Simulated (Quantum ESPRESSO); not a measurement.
**Energy of La along an even scaling of the cell**

System: La (P6₃/mmc, 2 atoms in the cell).
Method: Kohn-Sham DFT of a periodic cell, PBEsol, spin-orbit coupling, PseudoDojo 0.4 FR PBEsol standard, no spin polarisation (Quantum ESPRESSO 7.5).

The 7 runs differ only in the geometry, by an even scaling of the cell at fixed fractional positions. The structure derives from an entry of the Crystallography Open Database.

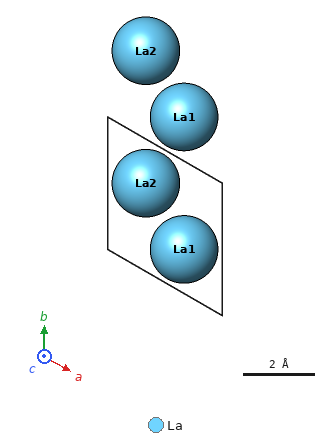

Figure 1. The structure of run 4 (spheres-only view of the cell of the calculation, repeated 1 × 2 × 1, along the c axis; atoms are numbered from 1 in the order of the input).

### Input of run 4
```
&CONTROL
  calculation = 'scf'
  prefix = 'pwscf'
  outdir = './tmp'
  pseudo_dir = './pseudo'
  tprnfor = .true.
  tstress = .true.
  disk_io = 'nowf'
/
&SYSTEM
  ibrav = 0
  nat = 2
  ntyp = 1
  ecutwfc = 110
  nbnd = 36
  occupations = 'smearing'
  smearing = 'fd'
  degauss = 0.00367493
  noncolin = .true.
  lspinorb = .true.
/
&ELECTRONS
  conv_thr = 4d-10
  electron_maxstep = 120
  mixing_beta = 0.5
/
ATOMIC_SPECIES
La   138.9055 La.upf
CELL_PARAMETERS angstrom
   3.7500000000    0.0000000000    0.0000000000
  -1.8750000000    3.2475952642    0.0000000000
   0.0000000000    0.0000000000    6.0700000000
ATOMIC_POSITIONS crystal
La     0.6666666667    0.3333333333    0.7500000000
La     0.3333333333    0.6666666667    0.2500000000
K_POINTS automatic
4 4 3 0 0 0
```

Command:
```bash
OMP_NUM_THREADS=1 pw.x -in pw.in > pw.out
```

Run 6 differs from it as follows:
```diff
-   3.7500000000    0.0000000000    0.0000000000
-  -1.8750000000    3.2475952642    0.0000000000
-   0.0000000000    0.0000000000    6.0700000000
+   3.7993477643    0.0000000000    0.0000000000
+  -1.8996738822    3.2903316817    0.0000000000
+   0.0000000000    0.0000000000    6.1498775812
```

### Results, with one run withheld

| run | volume per atom (Å³) | free energy per atom, from the lowest run given (meV) | pressure (GPa) |
| --- | --- | --- | --- |
| 1 | 34.744 | 0.00 | −0.24 |
| 2 | 35.483 | 1.68 | −0.51 |
| 3 | 36.222 | 4.73 | −0.83 |
| 4 | 36.962 | 9.36 | −1.20 |
| 5 | 37.701 | 15.74 | −1.59 |
| 6 | 38.440 | ? | ? |
| 7 | 39.179 | 34.09 | −2.40 |

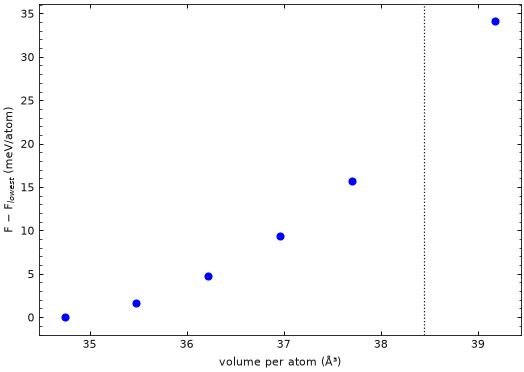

Figure 2. Free energy per atom of the runs given; the dotted line marks run 6.

Estimate the energy of run 6 from the others.

A cubic polynomial in V^(−2/3) (the Birch–Murnaghan form), fitted to the 6 runs given, misses them by at most 0.01 meV per atom. With x = V^(−2/3) − 0.09060 Å⁻², it reads F = 7.3342 − 3944.9 x + 6.2278e+05 x² − 3.0136e+07 x³ (meV per atom). At run 6 it gives 23.95 meV per atom, and the run itself gives 23.98. The slope of the fit gives a pressure −dF/dV of −1.99 GPa there, and the run prints −2.00 GPa. The fit has no minimum inside this range.

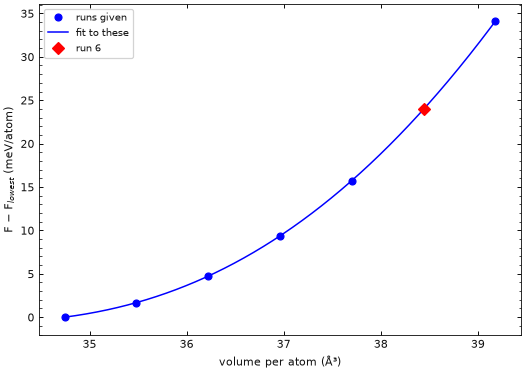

Figure 3. The fit and the withheld run.

### Some lines of the output (run 6)
```
[...]
     number of k points=     8  Fermi-Dirac smearing, width (Ry)=  0.0037
     total energy              =    -140.51080206 Ry
     total energy              =    -140.51136964 Ry
     total energy              =    -140.51156689 Ry
     total energy              =    -140.51158294 Ry
     total energy              =    -140.51159239 Ry
     total energy              =    -140.51159401 Ry
     total energy              =    -140.51159403 Ry
     total energy              =    -140.51159405 Ry
     the Fermi energy is    10.5876 ev
!    total energy              =    -140.51159405 Ry
     The total energy is F=E-TS. E is the sum of the following terms:
     Computing stress (Cartesian axis) and pressure
          total   stress  (Ry/bohr**3)                   (kbar)     P=      -19.97
```

Notes on the run: eigenvalues not converged. Points of doubt noted for this run: coarse mesh. The k-point mesh is coarse for a cell of this size, so the results may not be converged.

Run times: 7 timed runs behind this (PBEsol single point with spin-orbit coupling; inputs of 2 atoms) needed 3.7 to 4.7 min of wall time each (median 4.2 min), on one thread of Arm Neoverse V1. The hosts were shared, so the times are rough.
